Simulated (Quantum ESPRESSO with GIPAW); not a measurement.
# ⁸⁹Y powder pattern of LiYB₄H₁₆ at rest

LiYB₄H₁₆, tetragonal, space group P4̄2m (No. 111). Shieldings were computed by the GIPAW method with PBEsol in Quantum ESPRESSO, after the atoms had been relaxed in the given cell. The plot shows what the Y site would give in a powder that doesn't spin, from the shielding tensor alone; couplings to other nuclei are left out, and 3.1 ppm of broadening is added. No reference line is used, so all values count from the isotropic shift.

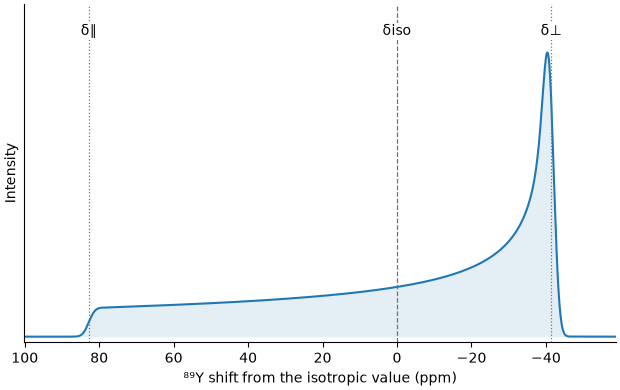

Each Y atom has 12 H at 2.32 Å. Two of the three principal shifts coincide, so the pattern has one high edge at δ⊥ = −41.4 ppm, where the field lies across the unique axis, and runs out at δ∥ = 82.8 ppm, where it lies along it. Far more crystallites have the axis across the field than along it, which is why the edge at δ⊥ is the high one. The span is 124.2 ppm. Fast spinning at the magic angle would gather all this into one line at zero, the mean of the three. Whether LiYB₄H₁₆ takes this structure at room conditions isn't tested here.

Wall times in the study that this comes from, which may hold more runs than are used here (PBEsol, LiYB4H16, 22 atoms, k-mesh 3×3×3, cutoff 55 Ry), all on 4 MPI ranks of AMD EPYC 9R45 (Zen 5), shared host:

| program | run | wall time |
| --- | --- | --- |
| Quantum ESPRESSO's pw.x | SCF | 15 s |
| Quantum ESPRESSO's gipaw.x | NMR shieldings | 91 s |

Each time is that of one step. Some steps read the files of earlier runs, which need not all be listed here.

[This study's Quantum ESPRESSO runs used a patched development version (8.0dev).]
